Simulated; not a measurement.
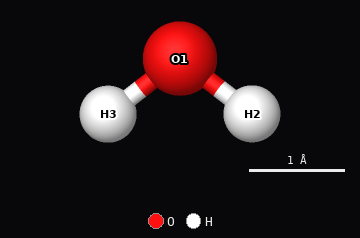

Figure 1. The structure as given in the input (ball-and-stick view, seen at a tilt; atoms are numbered from 1 in the order of the input). Bond lengths as drawn: H–O 0.96 Å.

**Single-point calculation of H2O**

System: H2O.
Method: RKS wB97X-V/def2-TZVPP.

The geometry comes from this level: PBE0-D4/def2-TZVP.

## Input
```yaml
crystal:
  periodic: [false, false, false]
  atoms:
    - {symbol: O, position_ang: [1.107615, 1.603395, 0.260772]}
    - {symbol: H, position_ang: [1.327544, 0.765703, 0.673935]}
    - {symbol: H, position_ang: [0.947554, 2.206402, 0.989858]}
basis:
  gaussian: {orbitals: def2-TZVPP}
hamiltonian: {xc: {name: wB97X-V}}
```

Launch command:
```bash
dft run in.yaml --threads 4 --pin off --events-out ev --progress --plain --max-ram 9574MiB
```

## Log
```
Functional definition: wB97X-V
  name "wB97X-V"
  cite "Mardirossian & Head-Gordon, Phys. Chem. Chem. Phys. 16, 9904 (2014) doi:10.1039/C3CP54374A"
  cite "Becke, J. Chem. Phys. 107, 8554 (1997) doi:10.1063/1.475007"
  cite "Vydrov & Van Voorhis, J. Chem. Phys. 133, 244103 (2010) doi:10.1063/1.3521275"
  parameter omega = 0.3/bohr
  parameter cx = 0.167
  parameter cx1 = 0.603
  parameter cx2 = 1.194
  parameter css0 = 0.556
  parameter css1 = -0.257
  parameter cos0 = 1.219
  parameter cos1 = -1.850
  parameter b = 6.0
  parameter c = 0.01
  exchange = spin_sum(e_x_unif_sr(omega)*poly(b97_u_x, 1 - cx, cx1, cx2)) + cx*exact_x_sr(omega) + exact_x_lr(omega)
  correlation = spin_sum(e_c_pw_same_spin*poly(b97_u_same, css0, css1))
      + integral(e_c_pw_opposite_spin*poly(b97_u_opposite, cos0, cos1)) + vv10(b, c)
269 factors; their error is unknown
69 factors; integrals over basis functions are off by at most 2.2e-5 eV
mean field evaluation 1: about -2076.8877 eV, gradient 4.4e1 eV
mean field evaluation 2: about -2076.7385 eV, gradient 4.6e1 eV
mean field evaluation 4: about -2079.8835 eV, gradient 2.6e-1 eV
mean field evaluation 8: about -2079.8877 eV, gradient 1.3e-3 eV
mean field -2079.88767279 eV, -76.4344621766 hartree, gradient 2.2e-5 eV, S^2 0.000000; 0 other end points of the search recorded, 0 dependent functions left out
reference -2079.88767189 eV, -76.4344621436 hartree; 5, 5 occupied and 54, 54 virtual orbitals, 269 factors
Total energy: -2079.88767189 eV, -76.4344621436 hartree
```

## Key numbers

| quantity | value |
| --- | --- |
| outcome | converged |
| total energy | −2079.8877 eV |
| SCF solution under orbital rotations | stable |
| hardware | 4 threads of Arm Neoverse V2, 23 GiB of memory available, shared host |
| peak memory | 0.4 GiB |
